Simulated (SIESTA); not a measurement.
**Energy of NaSrZrBiO$_{6}$ along an even scaling of the cell**

System: NaSrZrBiO$_{6}$ (F-43m, 10 atoms in the cell).
Method: Kohn-Sham DFT of a periodic cell, LDA, PseudoDojo 0.4 standard, converted to PSML, no spin polarisation (SIESTA 5.4.2).

The 7 runs differ only in the geometry, by an even scaling of the cell at fixed fractional positions. The structure derives from a Materials Project entry.

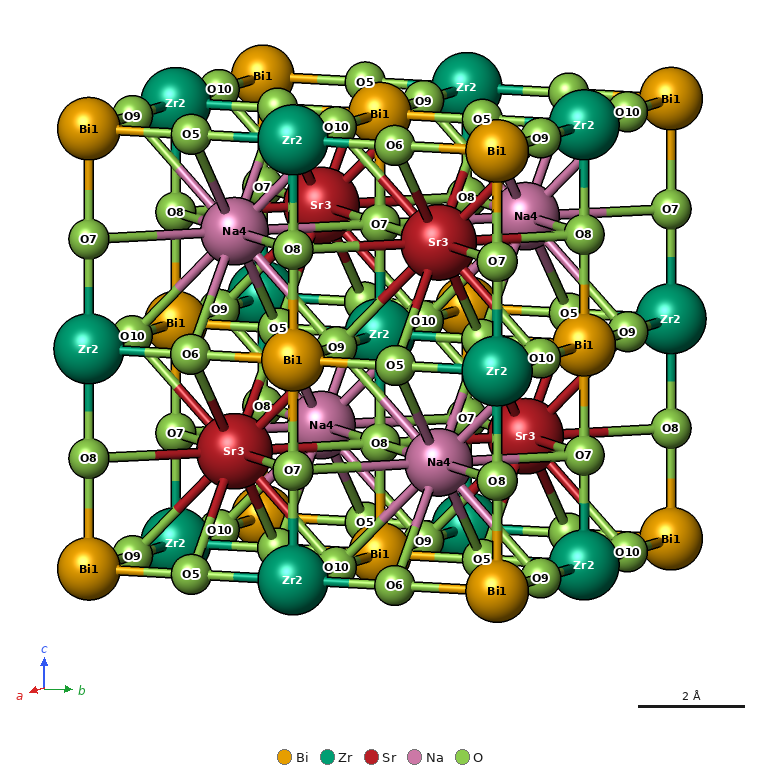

Figure 1. The structure of run 4 (ball-and-stick view of the cell 4 times as large as that of the calculation, set on its symmetry axes, seen slightly off an axis; atoms are numbered from 1 in the order of the input). An atom can appear more than once, as a periodic image.

**Input of run 4**
```
SystemName                      NaSrZrBiO6
SystemLabel                     NaSrZrBiO6
NumberOfSpecies                 5
NumberOfAtoms                   10
%block ChemicalSpeciesLabel
  1  83 Bi
  2  40 Zr
  3  38 Sr
  4  11 Na
  5   8 O
%endblock ChemicalSpeciesLabel

LatticeConstant                 1.0 Ang
%block LatticeVectors
     0.0000000000     4.1915285700     4.1915285700
     4.1915285700     0.0000000000     4.1915285700
     4.1915285700     4.1915285700     0.0000000000
%endblock LatticeVectors
AtomicCoordinatesFormat         Fractional
%block AtomicCoordinatesAndAtomicSpecies
     0.0000000000     0.0000000000     0.0000000000  1  Bi
     0.5000000000     0.5000000000     0.5000000000  2  Zr
     0.2500000000     0.2500000000     0.2500000000  3  Sr
     0.7500000000     0.7500000000     0.7500000000  4  Na
     0.7491206900     0.7491206900     0.2508793100  5  O
     0.2508793100     0.2508793100     0.7491206900  5  O
     0.7491206900     0.2508793100     0.7491206900  5  O
     0.2508793100     0.7491206900     0.2508793100  5  O
     0.2508793100     0.7491206900     0.7491206900  5  O
     0.7491206900     0.2508793100     0.2508793100  5  O
%endblock AtomicCoordinatesAndAtomicSpecies

%block kgrid.MonkhorstPack
    4   0   0  0.0
    0   4   0  0.0
    0   0   4  0.0
%endblock kgrid.MonkhorstPack
XC.Functional                   LDA
XC.Authors                      PW92
PAO.BasisSize                   DZP
PAO.EnergyShift                 0.003 Ry
Mesh.Cutoff                     800 Ry
OccupationFunction              FD
ElectronicTemperature           0.05 eV
MaxSCFIterations                120
SCF.MustConverge                false
SCF.Mixer.Method                Pulay
SCF.Mixer.Weight                0.25
SCF.Mixer.History               8
SCF.DM.Tolerance                5.0e-05
SCF.H.Tolerance                 1.0e-03 eV
WriteForces                     true
Charge.Mulliken                 end
%block PAO.Basis
  Bi 4
  n=6 0 2
    5.772 0.000
  n=6 1 2
    8.049 0.000
  n=5 2 2
    3.889 0.000
  n=6 2 1
    8.049
  Zr 5
  n=4 0 2
    3.504 0.000
  n=5 0 2
    8.951 0.000
  n=4 1 2
    4.065 0.000
  n=5 1 1
    8.951
  n=4 2 2
    7.326 0.000
  Sr 5
  n=4 0 2
    3.905 0.000
  n=5 0 2
    9.500 0.000
  n=4 1 2
    4.631 0.000
  n=5 1 1
    9.500
  n=4 2 1
    7.000
  Na 4
  n=2 0 2
    2.937 0.000
  n=3 0 2
    9.500 0.000
  n=2 1 2
    3.448 0.000
  n=3 1 1
    9.500
%endblock PAO.Basis
```

Command:
```bash
siesta NaSrZrBiO6.fdf > NaSrZrBiO6.out 2>&1
```

Lattice vectors (Å) and fractional positions of run 4:
```
   0.000000    4.191529    4.191529
   4.191529    0.000000    4.191529
   4.191529    4.191529    0.000000
Bi  0.000000  0.000000  0.000000
Zr  0.500000  0.500000  0.500000
Sr  0.250000  0.250000  0.250000
Na  0.750000  0.750000  0.750000
O   0.749121  0.749121  0.250879
O   0.250879  0.250879  0.749121
O   0.749121  0.250879  0.749121
O   0.250879  0.749121  0.250879
O   0.250879  0.749121  0.749121
O   0.749121  0.250879  0.250879
```

Run 6 differs from it as follows:
```diff
-     0.0000000000     4.1915285700     4.1915285700
-     4.1915285700     0.0000000000     4.1915285700
-     4.1915285700     4.1915285700     0.0000000000
+     0.0000000000     4.2466865871     4.2466865871
+     4.2466865871     0.0000000000     4.2466865871
+     4.2466865871     4.2466865871     0.0000000000
```

**Results, with one run withheld**

```csv
run,volume per atom (Å³),"free energy per atom, from the lowest run given (meV)",pressure (GPa),gap on the mesh (eV)
1,13.844,0.98,2.21,1.47
2,14.139,0.00,−1.02,1.29
3,14.434,4.59,−3.93,1.11
4,14.728,14.20,−6.44,0.94
5,15.023,28.18,−8.74,0.78
6,15.317,?,?,?
7,15.612,67.51,−12.50,0.50
```

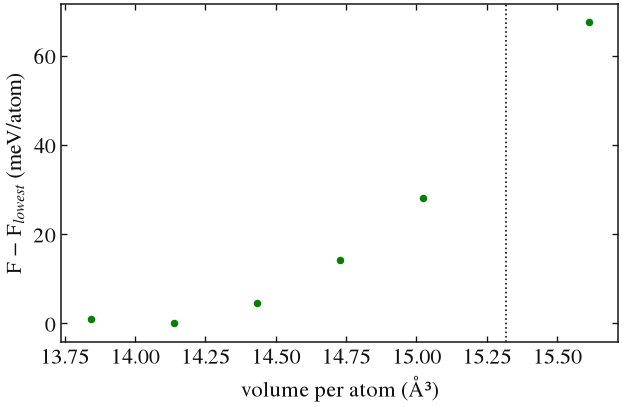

Figure 2. Free energy per atom of the runs given; the dotted line marks run 6.

Estimate the energy of run 6 from the others.

A cubic polynomial in V^(−2/3) (the Birch–Murnaghan form), fitted to the 6 runs given, misses them by at most 0.03 meV per atom. With x = V^(−2/3) − 0.16732 Å⁻², it reads F = 9.8109 − 4481.1 x + 4.9053e+05 x² + 9.4111e+05 x³ (meV per atom). At run 6 it gives 46.08 meV per atom, and the run itself gives 46.11. The slope of the fit gives a pressure −dF/dV of −10.73 GPa there, and the run prints −10.72 GPa. The fit has its minimum at 14.040 Å³ per atom, where V d²F/dV² gives 151 GPa. Cell shape and fractional positions are held, so this is the stiffness under even scaling; the relaxed bulk modulus wasn't computed. The gap on the mesh goes, without turning, from 1.47 eV in run 1 to 0.50 eV in run 7; run 6 has 0.64 eV. These are gaps of this functional on this mesh, which can miss the band edges; they aren't the measured gap.

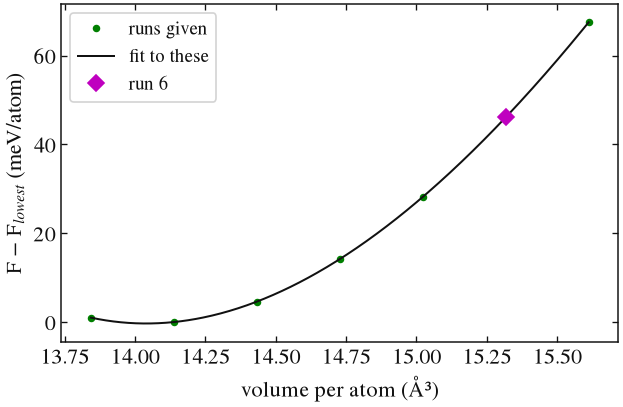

Figure 3. The fit and the withheld run.

**Some lines of the output (run 6)**
```
[...]
outcell: Cell volume (Ang**3)        :    153.1724
stepf: Fermi-Dirac step function
siesta: Etot    =     -8465.810666
siesta: FreeEng =     -8465.810666
        iscf     Eharris(eV)        E_KS(eV)     FreeEng(eV)     dDmax    Ef(eV) dHmax(eV)
siesta: E_KS(eV) =            -8482.5505
siesta: E_KS - E_eggbox =     -8482.5505
siesta: Etot    =     -8482.550527
siesta: FreeEng =     -8482.550765
siesta:         Fermi =      -7.323746
siesta: Cell volume =        153.172439 Ang**3
    Orbital volume contribution        =           8.340027 eV
```

Notes: Points of doubt noted for this run: mulliken charges of long orbitals. Spin–orbit coupling is left out, which matters for Bi. With a small basis of atomic orbitals these values can differ much from converged plane-wave results.

Time and hardware: 7 timed runs behind this (LDA single point; inputs of 10 atoms) took 2.9 to 3.3 min of wall time each (median 3 min), on one thread of Arm Neoverse V2. The hosts were shared, so the times are rough.
